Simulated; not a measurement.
**The first electron to leave Am¹¹⁺**

Am¹¹⁺ stands in [Hg] 6p4. From which sub-shell is an electron easiest to take? Each removal is a run of its own. The parent's configuration is the lowest that an earlier search found at this level.

Program: a radial shooting solver on a logarithmic mesh, Libxc functionals. Level of theory: scalar-relativistic Kohn-Sham, PBE, spin-polarised, spherical densities, finite nucleus; open shells are filled with parallel spins first. These are calculated values, not measurements, unless marked.

5 further runs of the same task are left out: 1 that didn't finish, 4 set aside as unsound or not needed.

**1. The atom as given**

```
element            : americium (Z = 95)
charge             : +11
electrons          : 84
configuration      : [Hg] 6p4
nuclear rms radius : 5.9048 fm
```

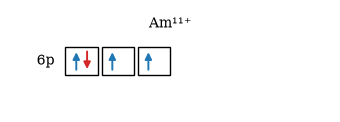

Outer shells as boxes.

In the logs a row gives level, spin channel, occupation and eigenvalue; Etot, Ekin, Encl (electron-nucleus), Eh (Hartree) and Exc are energies, all in hartree; err is the last residual, it the number of iterations.

**2. The parent, Am¹¹⁺**

The parent was computed earlier with the same settings: E = -30335.503631 hartree. Its outer levels (eV):

```csv
level,occupation,energy (eV)
5p up,3,-418.24
5p down,3,-417.87
5d up,5,-292.94
5d down,5,-292.41
6s up,1,-211.56
6s down,1,-209.36
6p up,3,-172.88
6p down,1,-170.41
```

**3. Remove 6p: [Hg] 6p3**

Settings of this run:

```text
Z 95
configuration [Hg] 6p3
relativity scalar-relativistic
functional pbe,pbe
spin polarised
nucleus finite rms 5.9048 fm
c 137.035999084
```

Standard output:

```text
1s      1   1.0000       -4616.11958305
2s      1   1.0000        -880.25550668
2p      1   3.0000        -724.77684861
3s      1   1.0000        -230.43362850
3p      1   3.0000        -187.58209522
3d      1   5.0000        -152.09815787
4s      1   1.0000         -65.53863639
4p      1   3.0000         -51.53719462
4d      1   5.0000         -38.04537108
4f      1   7.0000         -23.99822704
5s      1   1.0000         -20.56477048
5p      1   3.0000         -16.08357664
5d      1   5.0000         -11.46993571
6s      1   1.0000          -8.42229892
6p      1   3.0000          -6.96763107
1s      2   1.0000       -4616.11089433
2s      2   1.0000        -880.25120536
2p      2   3.0000        -724.77013514
3s      2   1.0000        -230.42821841
3p      2   3.0000        -187.57614401
3d      2   5.0000        -152.09247401
4s      2   1.0000         -65.53010855
4p      2   3.0000         -51.52825928
4d      2   5.0000         -38.03563052
4f      2   7.0000         -23.98828855
5s      2   1.0000         -20.54327701
5p      2   3.0000         -16.06131918
5d      2   5.0000         -11.43684186
6s      2   1.0000          -8.29002308
6p      2   0.0000          -6.82123065
Etot -30328.966970058147
Ekin 36121.30896498072
Encl -76544.45223140312
Eh 10586.141121504665
Exc -491.96482514041304
err 8.807887041405598e-09
it 14
```

E − E(parent) = 177.87 eV.

**4. Remove 6s: [Xe] 4f14 5d10 6s1 6p4**

Input: that of step 3 with these lines changed.

```diff
@@ -1,3 +1,3 @@
 Z 95
-configuration [Hg] 6p3
+configuration [Xe] 4f14 5d10 6s1 6p4
 relativity scalar-relativistic
```

Standard output:

```text
1s      1   1.0000       -4616.19501584
2s      1   1.0000        -880.32970615
2p      1   3.0000        -724.84999766
3s      1   1.0000        -230.50894420
3p      1   3.0000        -187.65720461
3d      1   5.0000        -152.17331428
4s      1   1.0000         -65.61347989
4p      1   3.0000         -51.61180278
4d      1   5.0000         -38.11986258
4f      1   7.0000         -24.07280879
5s      1   1.0000         -20.63476530
5p      1   3.0000         -16.15194609
5d      1   5.0000         -11.53516160
6s      1   1.0000          -8.46417072
6p      1   3.0000          -7.00017514
1s      2   1.0000       -4616.18499274
2s      2   1.0000        -880.32445161
2p      2   3.0000        -724.84322423
3s      2   1.0000        -230.50285888
3p      2   3.0000        -187.65075694
3d      2   5.0000        -152.16713338
4s      2   1.0000         -65.60404624
4p      2   3.0000         -51.60169931
4d      2   5.0000         -38.10875107
4f      2   7.0000         -24.06155088
5s      2   1.0000         -20.61211541
5p      2   3.0000         -16.12687591
5d      2   5.0000         -11.49644544
6s      2   0.0000          -8.32870905
6p      2   1.0000          -6.85816216
Etot -30327.497463563228
Ekin 36118.748625281005
Encl -76534.70926571533
Eh 10580.301327331583
Exc -491.83815046048903
err 8.473718771163936e-09
it 14
```

E − E(parent) = 217.86 eV.

**5. Remove 5d: [Xe] 4f14 5d9 6s2 6p4**

Settings of this run:

```text
Z 95
configuration [Xe] 4f14 5d9 6s2 6p4
relativity scalar-relativistic
functional pbe,pbe
spin polarised
nucleus finite rms 5.9048 fm
c 137.035999084
```

Standard output:

```text
1s      1   1.0000       -4616.52174446
2s      1   1.0000        -880.68324033
2p      1   3.0000        -725.20340188
3s      1   1.0000        -230.83961295
3p      1   3.0000        -187.98720929
3d      1   5.0000        -152.50895199
4s      1   1.0000         -65.92283139
4p      1   3.0000         -51.91769663
4d      1   5.0000         -38.42524493
4f      1   7.0000         -24.37807639
5s      1   1.0000         -20.89713609
5p      1   3.0000         -16.39228233
5d      1   5.0000         -11.74349454
6s      1   1.0000          -8.54692499
6p      1   3.0000          -7.06021470
1s      2   1.0000       -4616.51562979
2s      2   1.0000        -880.67105362
2p      2   3.0000        -725.19077230
3s      2   1.0000        -230.83185559
3p      2   3.0000        -187.97872135
3d      2   5.0000        -152.49796136
4s      2   1.0000         -65.90859432
4p      2   3.0000         -51.90392767
4d      2   5.0000         -38.40954152
4f      2   7.0000         -24.36158969
5s      2   1.0000         -20.84506162
5p      2   3.0000         -16.33550114
5d      2   4.0000         -11.68070112
6s      2   1.0000          -8.44659845
6p      2   1.0000          -6.95589656
Etot -30324.30020576138
Ekin 36117.181337486516
Encl -76507.08037306645
Eh 10556.854727597742
Exc -491.25589777918833
err 8.370512896221415e-09
it 14
```

E − E(parent) = 304.86 eV.

**6. Remove 5p: [Kr] 4d10 4f14 5s2 5p5 5d10 6s2 6p4**

Settings of this run:

```text
Z 95
configuration [Kr] 4d10 4f14 5s2 5p5 5d10 6s2 6p4
relativity scalar-relativistic
functional pbe,pbe
spin polarised
nucleus finite rms 5.9048 fm
c 137.035999084
```

Standard output:

```text
1s      1   1.0000       -4616.69581339
2s      1   1.0000        -880.79117415
2p      1   3.0000        -725.31556487
3s      1   1.0000        -230.94355078
3p      1   3.0000        -188.09163160
3d      1   5.0000        -152.60857376
4s      1   1.0000         -66.02350322
4p      1   3.0000         -52.01780585
4d      1   5.0000         -38.52343559
4f      1   7.0000         -24.47610642
5s      1   1.0000         -20.96640843
5p      1   3.0000         -16.44969265
5d      1   5.0000         -11.78775428
6s      1   1.0000          -8.55989927
6p      1   3.0000          -7.07015612
1s      2   1.0000       -4616.67900641
2s      2   1.0000        -880.78223128
2p      2   3.0000        -725.30205822
3s      2   1.0000        -230.93280620
3p      2   3.0000        -188.07985836
3d      2   5.0000        -152.59712285
4s      2   1.0000         -66.00631455
4p      2   3.0000         -52.00026322
4d      2   5.0000         -38.50415934
4f      2   7.0000         -24.45576880
5s      2   1.0000         -20.90313269
5p      2   2.0000         -16.38662673
5d      2   5.0000         -11.72485889
6s      2   1.0000          -8.46645504
6p      2   1.0000          -6.96954936
Etot -30319.65097639918
Ekin 36111.34291159163
Encl -76489.66827151121
Eh 10549.740901488056
Exc -491.0665179676546
err 8.54320051941056e-09
it 14
```

E − E(parent) = 431.37 eV.

**7. What came out**

```csv
case,final configuration,Δ-SCF (eV),−ε of the level emptied (eV)
remove 6p,[Hg] 6p3,177.87,170.41
remove 6s,[Xe] 4f14 5d10 6s1 6p4,217.86,209.36
remove 5d,[Xe] 4f14 5d9 6s2 6p4,304.86,292.41
remove 5p,[Kr] 4d10 4f14 5s2 5p5 5d10 6s2 6p4,431.37,417.87
```

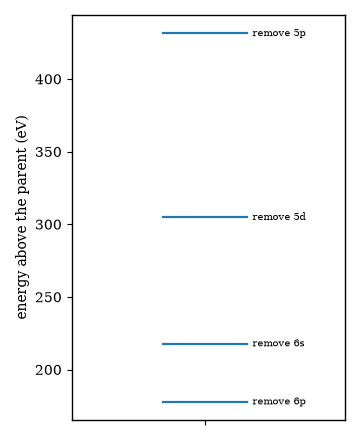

Cost of each removal (blue) and rearrangement (red).

Removal from 6p costs least (177.87 eV), ahead of 6s (217.86 eV). 6p is also the highest occupied level of the parent. NIST lists 184 eV (theoretical); its ground configuration differs from the one found lowest here for the parent and the ion. Open shells are spherical and high-spin; term and fine-structure splittings are not resolved. Spin-orbit splitting is averaged out at the scalar-relativistic level.

Time and hardware: 5 timed runs behind this took 0.38 s of wall time each, on one thread (processor not recorded).
